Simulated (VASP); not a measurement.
**The (1 0 0) face of Be (space group 229): relaxation and electronic structure**

Aim: model the (1 0 0) face of Be (space group 229) by a slab and find how far its highest filled level lies below the vacuum.

Method: PBEsol; plane waves and PAW (Be), in VASP 6.6.1.

### Step 1. The structure

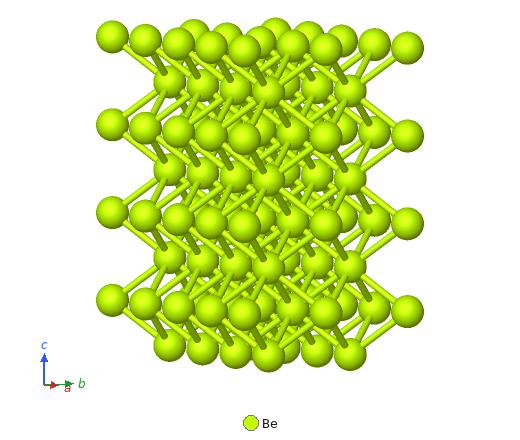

The starting structure, seen from the side, with the c axis up (beryllium green). 4×2×1 cells are drawn. Some periodic images of atoms are drawn too.

The cell holds 8 atoms: 8 Be. Cell: a = 2.506 Å, b = 2.506 Å, c = 21.772 Å, α = 90.0°, β = 90.0°, γ = 90.0°. It derives from Be. Vacuum lies along c.

### Step 2. Surface relaxation

The free atoms relax, while those held by selective dynamics keep their cut positions.

The input, INCAR:

```
SYSTEM = Be
PREC = Normal
ENCUT = 300
EDIFF = 1E-05
NELM = 120
ISMEAR = 0
SIGMA = 0.05
LREAL = .FALSE.
ALGO = Fast
GGA = PS
NBANDS = 16
LORBIT = 11
LWAVE = .FALSE.
LCHARG = .FALSE.
KPAR = 4
IBRION = 2
NSW = 40
ISIF = 2
EDIFFG = -0.03
POTIM = 0.4
MAXMIX = 40
IDIPOL = 3
LDIPOL = .TRUE.
DIPOL = 0.5 0.5 0.5
```

The input, POSCAR:

```
Be
1.0
    2.5062419026      0.0000000000      0.0000000000
    0.0000000000      2.5062419026      0.0000000000
    0.0000000000      0.0000000000     21.7718466591
Be
8
Selective dynamics
Direct
    1.0000000000      1.0000000000      0.7014493030  T T T
    0.5000000000      0.5000000000      0.6438923590  T T T
    1.0000000000      1.0000000000      0.5863354150  T T T
    0.5000000000      0.5000000000      0.5287784720  F F F
    1.0000000000      1.0000000000      0.4712215280  F F F
    0.5000000000      0.5000000000      0.4136645850  T T T
    1.0000000000      1.0000000000      0.3561076410  T T T
    0.5000000000      0.5000000000      0.2985506970  T T T
```

The input, KPOINTS:

```
Automatic mesh
0
Gamma
9 9 1
0 0 0
```

Potentials, in the order of the species: Be (PBE family, release 64).

Started as:

```
$ mpirun -np 4 vasp_std
```

Output:

```text
[banner, memory and clock lines left out]
running    4 mpi-ranks, on    1 nodes
 distrk:  each k-point on    1 cores,    4 groups
 distr:  one band on    1 cores,    1 groups

 POSCAR found type information on POSCAR Be
 POSCAR found :  1 types and       8 ions
|                                                                             |
|               ----> ADVICE to this user running VASP <----                  |
|                                                                             |
|     You enforced a specific xc type in the INCAR file but a different       |
|     [... a line on the potential file left out ...]
|     I HOPE YOU KNOW WHAT YOU ARE DOING!                                     |
|                                                                             |

 LDA part: xc-table for (Slater+PW92), standard interpolation
 POSCAR, INCAR and KPOINTS ok, starting setup
 FFT: planning ... GRIDC
 FFT: planning ... GRID_SOFT
 FFT: planning ... GRID
 WAVECAR not read
 entering main loop
       N       E                     dE             d eps       ncg     rms          rms(c)
DAV:   1     0.200052951726E+02    0.20005E+02   -0.42311E+03   480   0.503E+02
DAV:   2    -0.295824511247E+02   -0.49588E+02   -0.44092E+02   720   0.116E+02
DAV:   3    -0.316648770056E+02   -0.20824E+01   -0.20551E+01   640   0.237E+01
DAV:   4    -0.317065376592E+02   -0.41661E-01   -0.41650E-01   736   0.370E+00
DAV:   5    -0.317076953868E+02   -0.11577E-02   -0.11577E-02   768   0.507E-01    0.357E+00
RMM:   6    -0.299900425703E+02    0.17177E+01   -0.17542E+00   498   0.384E+00    0.180E+00
RMM:   7    -0.297758259331E+02    0.21422E+00   -0.29758E-01   498   0.198E+00    0.951E-01
RMM:   8    -0.297150631450E+02    0.60763E-01   -0.11764E-01   500   0.116E+00    0.347E-01
RMM:   9    -0.297101672066E+02    0.48959E-02   -0.16504E-02   501   0.550E-01    0.116E-01
RMM:  10    -0.297104291631E+02   -0.26196E-03   -0.45127E-03   496   0.275E-01    0.572E-02
RMM:  11    -0.297113732277E+02   -0.94406E-03   -0.11614E-03   489   0.136E-01    0.310E-02
RMM:  12    -0.297114607944E+02   -0.87567E-04   -0.68927E-04   475   0.915E-02    0.149E-02
RMM:  13    -0.297116683402E+02   -0.20755E-03   -0.31148E-04   445   0.523E-02    0.108E-02
RMM:  14    -0.297118628612E+02   -0.19452E-03   -0.65458E-05   412   0.260E-02    0.663E-03
RMM:  15    -0.297121083120E+02   -0.24545E-03   -0.52153E-05   397   0.190E-02    0.308E-03
RMM:  16    -0.297121644573E+02   -0.56145E-04   -0.10919E-05   348   0.868E-03    0.185E-03
RMM:  17    -0.297122085636E+02   -0.44106E-04   -0.73356E-06   314   0.649E-03    0.542E-04
RMM:  18    -0.297122109193E+02   -0.23557E-05   -0.12541E-06   260   0.375E-03
   1 F= -.29712211E+02 E0= -.29711961E+02  d E =-.297122E+02
 curvature:   0.00 expect dE= 0.000E+00 dE for cont linesearch  0.000E+00
 trial: gam= 0.00000 g(F)=  0.775E-02 g(S)=  0.000E+00 ort = 0.000E+00 (trialstep = 0.100E+01)
 search vector abs. value=  0.775E-02
 bond charge predicted
       N       E                     dE             d eps       ncg     rms          rms(c)
DAV:   1    -0.297191816839E+02   -0.69731E-02   -0.57338E-02   688   0.120E+00    0.696E-02
RMM:   2    -0.297188685686E+02    0.31312E-03   -0.15437E-03   494   0.211E-01    0.198E-02
RMM:   3    -0.297188818057E+02   -0.13237E-04   -0.14464E-04   486   0.679E-02    0.627E-03
RMM:   4    -0.297188854068E+02   -0.36010E-05   -0.31824E-05   421   0.309E-02
   2 F= -.29718885E+02 E0= -.29718793E+02  d E =-.667449E-02
[...]
3 F= -.29725686E+02 E0= -.29725118E+02  d E =-.134752E-01
[...]
4 F= -.29728702E+02 E0= -.29727994E+02  d E =-.301584E-02
[...]
5 F= -.29732928E+02 E0= -.29732175E+02  d E =-.724233E-02
[...]
6 F= -.29736016E+02 E0= -.29735240E+02  d E =-.308756E-02
 ZBRENT: can't locate minimum, use default step
 trial-energy change:   -0.003088  1 .order   -0.003075   -0.003493   -0.002658
 step:   9.6102(harm= 10.0546)  dis= 0.04339  next Energy=   -29.740237 (dE=-0.731E-02)
 bond charge predicted
       N       E                     dE             d eps       ncg     rms          rms(c)
DAV:   1    -0.297426105927E+02   -0.65879E-02   -0.84299E-01   480   0.518E+00    0.172E-01
RMM:   2    -0.297401197392E+02    0.24909E-02   -0.18779E-02   490   0.844E-01    0.136E-02
RMM:   3    -0.297402751691E+02   -0.15543E-03   -0.11328E-03   502   0.205E-01    0.111E-02
RMM:   4    -0.297402972359E+02   -0.22067E-04   -0.24525E-04   492   0.809E-02    0.971E-03
RMM:   5    -0.297402944676E+02    0.27683E-05   -0.29356E-05   415   0.287E-02
   7 F= -.29740294E+02 E0= -.29739521E+02  d E =-.736606E-02
 curvature:  -9.27 expect dE=-0.129E-02 dE for cont linesearch -0.910E-05
 trial: gam=-0.01636 g(F)=  0.140E-03 g(S)=  0.000E+00 ort = 0.514E-04 (trialstep = 0.384E+01)
 search vector abs. value=  0.139E-03
 reached required accuracy - stopping structural energy minimisation
```

It took 7.6 s on 4 MPI ranks of AMD EPYC 7R43, shared host; peak memory 0.44 GiB.

The logs omit lines about the potential files and the build; timing stands in the text.

From OUTCAR (step 2):

```text
ion  position               nearest neighbor table
   1  0.000  0.000  0.701-   2 2.17   2 2.17   2 2.17   2 2.17
   2  0.500  0.500  0.644-   1 2.17   3 2.17   1 2.17   3 2.17   1 2.17   3 2.17   1 2.17   3 2.17

  LATTYP: Found a simple tetragonal cell.
 ALAT       =     2.5062419026
 C/A-ratio  =     8.6870491777

 Subroutine GETGRP returns: Found 16 space group operations
 (whereof  8 operations were pure point group operations)

The static configuration has the point symmetry C_4v.
 The point group associated with its full space group is D_4h.

 Found     15 irreducible k-points:

   k-points           NKPTS =     15   k-points in BZ     NKDIM =     15   number of bands    NBANDS=     16

   dimension x,y,z NGX =    12 NGY =   12 NGZ =   96
   dimension x,y,z NGXF=    24 NGYF=   24 NGZF=  192

   ENCUT  =  300.0 eV  22.05 Ry    4.70 a.u.   3.54  3.54 30.75*2*pi/ulx,y,z

   NELECT =      16.0000    total number of electrons

 k-points in reciprocal lattice and weights: Automatic mesh
   0.00000000  0.00000000  0.00000000       0.012
   0.11111111  0.00000000  0.00000000       0.049
   0.22222222  0.00000000  0.00000000       0.049
   0.33333333  0.00000000  0.00000000       0.049
   0.44444444  0.00000000  0.00000000       0.049
   0.11111111  0.11111111  0.00000000       0.049
   0.22222222  0.11111111  0.00000000       0.099
   0.33333333  0.11111111  0.00000000       0.099
   0.44444444  0.11111111  0.00000000       0.099
[...]
0.44444444  0.33333333  0.00000000       0.099
   0.44444444  0.44444444  0.00000000       0.049

 dipolmoment           0.000000      0.000000      0.000000 electrons x Angstroem

 average (electrostatic) potential at core
       1 -39.1143       2 -38.4837       3 -38.7323       4 -38.6969       5 -38.6969
       6 -38.7323       7 -38.4837       8 -39.1143

 E-fermi :   1.8923

 k-point     1 :       0.0000    0.0000    0.0000
  band No.  band energies     occupation
    ...
      3      -7.9604      2.00000
      4      -6.2327      2.00000
      5      -4.2347      2.00000
      6      -2.1568      2.00000
      7      -0.1102      2.00000
      8       2.0644      0.00000
      9       4.1093      0.00000
     10       5.2633      0.00000
     11       5.4517      0.00000
     12       6.1272      0.00000
    ...

 k-point     2 :       0.1111    0.0000    0.0000
  band No.  band energies     occupation
    ...
      3      -7.7500      2.00000
      4      -6.0270      2.00000
      5      -4.0331      2.00000
      6      -1.9637      2.00000
      7       0.0617      2.00000
      8       2.1825      0.00000
      9       4.1397      0.00000
     10       4.1724      0.00000
     11       5.3176      0.00000
     12       5.6908      0.00000
    ...

 k-point     3 :       0.2222    0.0000    0.0000
  band No.  band energies     occupation
    ...
      4      -5.4223      2.00000
      5      -3.4658      2.00000
      6      -1.4970      2.00000
      7       0.1369      2.00000
      8       0.6868      2.00000
      9       2.5858      0.00000
     10       2.9058      0.00000
     11       4.5661      0.00000
     12       5.3666      0.00000
     13       6.0016      0.00000
    ...

  Total       -2.5687202     -2.5687202      0.0059711      0.0000000      0.0000000      0.0000000
  in kB      -30.0944309    -30.0944309      0.0699557      0.0000000      0.0000000      0.0000000
  external PRESSURE =     -20.0396354 kB  Pullay stress =       0.0000000 kB

  energy-cutoff  :      300.00
  volume of cell :      136.75
      direct lattice vectors                 reciprocal lattice vectors
     2.506241903  0.000000000  0.000000000     0.399003783  0.000000000  0.000000000
     0.000000000  2.506241903  0.000000000     0.000000000  0.399003783  0.000000000
     0.000000000  0.000000000 21.771846659     0.000000000  0.000000000  0.045930876

 POSITION                                       TOTAL-FORCE (eV/Angst)
 -----------------------------------------------------------------------------------
      0.00000      0.00000     15.15389        -0.000000      0.000000      0.029799
      1.25312      1.25312     13.97201         0.000000     -0.000000     -0.028392
      0.00000      0.00000     12.73951        -0.000000      0.000000     -0.010740
      1.25312      1.25312     11.51248         0.000000      0.000000     -0.000903
      0.00000      0.00000     10.25936        -0.000000      0.000000      0.000903
      1.25312      1.25312      9.03233        -0.000000      0.000000      0.010740
      0.00000      0.00000      7.79983        -0.000000      0.000000      0.028392
      1.25312      1.25312      6.61796        -0.000000     -0.000000     -0.029799
 -----------------------------------------------------------------------------------
    total drift:                               -0.000000     -0.000000      0.000000

  FREE ENERGIE OF THE ION-ELECTRON SYSTEM (eV)
  ---------------------------------------------------
  free  energy   TOTEN  =       -29.7402944676 eV

  energy  without entropy=      -29.7387466678  energy(sigma->0) =      -29.73952057

 reached required accuracy - stopping structural energy minimisation

 vacuum level on the upper side and lower side of the slab         5.187         5.187

 total charge
# of ion       s       p       d       tot
------------------------------------------
    1        0.364   0.610   0.000   0.975
    2        0.409   0.800   0.000   1.210
    3        0.397   0.785   0.000   1.182
    4        0.395   0.790   0.000   1.185
    5        0.395   0.790   0.000   1.185
    6        0.397   0.785   0.000   1.182
    7        0.409   0.800   0.000   1.210
    8        0.364   0.610   0.000   0.975
--------------------------------------------------
tot          3.131   5.971   0.000   9.102

[... 3 further parts left out ...]
```

CONTCAR:

```
Be
   1.00000000000000
     2.5062419025999998    0.0000000000000000    0.0000000000000000
     0.0000000000000000    2.5062419025999998    0.0000000000000000
     0.0000000000000000    0.0000000000000000   21.7718466590999995
  Be
     8
Selective dynamics
Direct
     0.0000000000000000    0.0000000000000000    0.6960312739082885   T   T   T
     0.5000000000000000    0.5000000000000000    0.6417468602681486   T   T   T
     0.0000000000000000    0.0000000000000000    0.5851370180990936   T   T   T
     0.5000000000000000    0.5000000000000000    0.5287784719999991   F   F   F
     0.0000000000000000    0.0000000000000000    0.4712215280000009   F   F   F
     0.5000000000000000    0.5000000000000000    0.4148629819009064   T   T   T
     0.0000000000000000    0.0000000000000000    0.3582531397318514   T   T   T
     0.5000000000000000    0.5000000000000000    0.3039687260917116   T   T   T
```

The PAW data sets were made with PBE, which is usual practice but a small mismatch for other functionals. The run keeps the 16 symmetry operations of its start, so it cannot find a distortion of lower symmetry.

Relaxation path:

| step | energy less that of the first step (eV) | largest force (eV/Å) |
| --- | --- | --- |
| 1 | 0.0000 | 0.2858 |
| 2 | -0.0067 | 0.2245 |
| 3 | -0.0135 | 0.1418 |
| 4 | -0.0165 | 0.1151 |
| 5 | -0.0207 | 0.1286 |
| 6 | -0.0238 | 0.0980 |
| 7 | -0.0281 | 0.0298 |

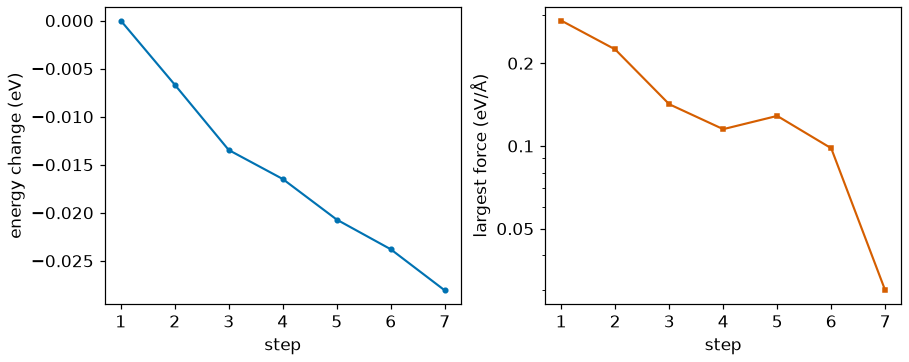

Energy and largest force along the relaxation.

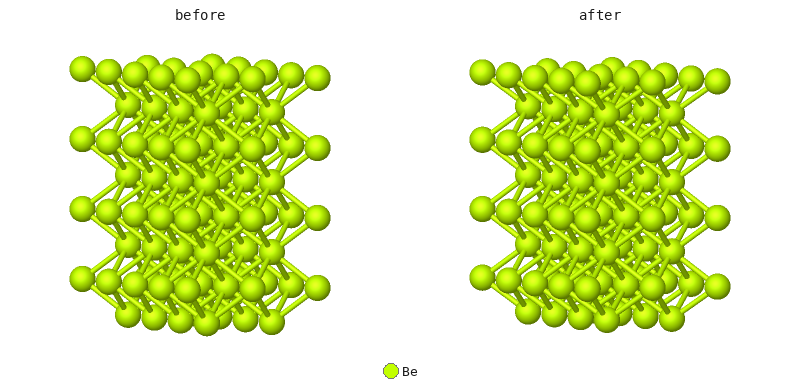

The structure before and after the relaxation, drawn at the same scale.

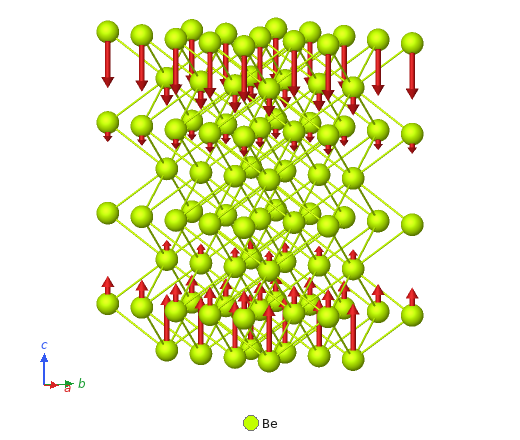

Displacements in the relaxation, exaggerated; the longest in the cell stands for 0.12 Å. 4×2×1 cells are drawn. Some periodic images of atoms are drawn too.

The atoms that moved most (Å):

| atom | dx | dy | dz | length |
| --- | --- | --- | --- | --- |
| Be8 | 0.000 | 0.000 | 0.118 | 0.118 |
| Be1 | 0.000 | 0.000 | -0.118 | 0.118 |
| Be7 | 0.000 | 0.000 | 0.047 | 0.047 |
| Be2 | 0.000 | 0.000 | -0.047 | 0.047 |
| Be6 | 0.000 | 0.000 | 0.026 | 0.026 |
| Be3 | 0.000 | 0.000 | -0.026 | 0.026 |

The relaxed structure:

```xyz
8
Lattice="2.5062 0.0000 0.0000 0.0000 2.5062 0.0000 0.0000 0.0000 21.7718" Properties=species:S:1:pos:R:3
Be    2.5062    2.5062   15.1539
Be    1.2531    1.2531   13.9720
Be    2.5062    2.5062   12.7395
Be    1.2531    1.2531   11.5125
Be    2.5062    2.5062   10.2594
Be    1.2531    1.2531    9.0323
Be    2.5062    2.5062    7.7998
Be    1.2531    1.2531    6.6180
```

Numbers from this step:

```
electronic cycles       : 45
electrons               : 16
free energy (TOTEN)     : -29.74 eV
energy at zero smearing : -29.74 eV
Fermi energy            : 1.892 eV
metallic                : yes
dipole moment           : 0, 0, 0 e·Å
```

The run ended after 7 ionic steps, 0.028 eV below its first step, once the forces on the free atoms met EDIFFG = -0.03.

(Part 1 of 3 ends here.)

[Lines on the potential files, build, host, timing and source positions are cut from VASP's logs without a mark.]

[Logs are printed without paths, hosts, clocks, repeated set-up lines and the standing remarks that a program may print on its own settings, such as how far it seeks lower states.]

[Hosts, paths, dates, database ids (printed as entryN), source tags and the programs' standing remarks are cut or masked in the printed files.]

[Runs that stopped without an error message from VASP are left out.]

[In band tables of VASP the shares of atoms and orbitals are scaled to a sum of 1 inside the atoms' spheres.]
